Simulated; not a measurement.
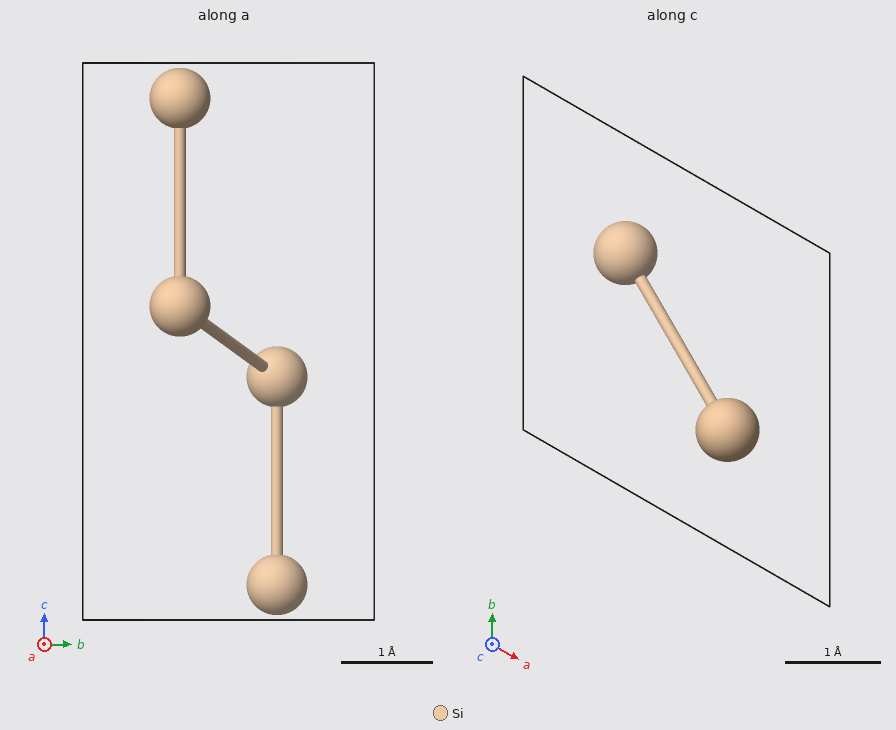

Shown here is a ball-and-stick view of the crystal, taken along the a axis and along the c axis. Lines trace the edges of the conventional unit cell.

Si, space group P6_3/mmc (No. 194), a = 3.72 Å, b = 3.72 Å, c = 6.17 Å, α = 90.00°, β = 90.00°, γ = 120.00°.

Run with DFT PBE, scalar-relativistic, plane waves, PAW and these settings: a plane-wave cutoff of 420 eV, k-mesh 12×12×6, Gaussian smearing of 0.01 eV, no spin polarisation.

> Is it conducting or gapped at this level?

A semiconductor at this level, with a gap of 0.22 eV on the k-mesh (the true edges may lie between mesh points, so the gap can be somewhat smaller).

Source of the structure: a structure listed in the Materials Project. It was relaxed with DFT PBE, scalar-relativistic, plane waves, PAW under a constraint or pressure on the cell, so some stress remains.

At this level of theory the cell isn't at rest (compressed, at 11 GPa), so its distances can differ from those at equilibrium, the more so the softer the solid.

Cost: the PBE cell relaxation behind this (4 atoms in its input) took 8.8 s of wall time on one thread of Intel Xeon Platinum 8259CL (Skylake/Cascade Lake), with a peak memory of 0.42 GiB. The host was shared, so the time is rough. The program was a development build.
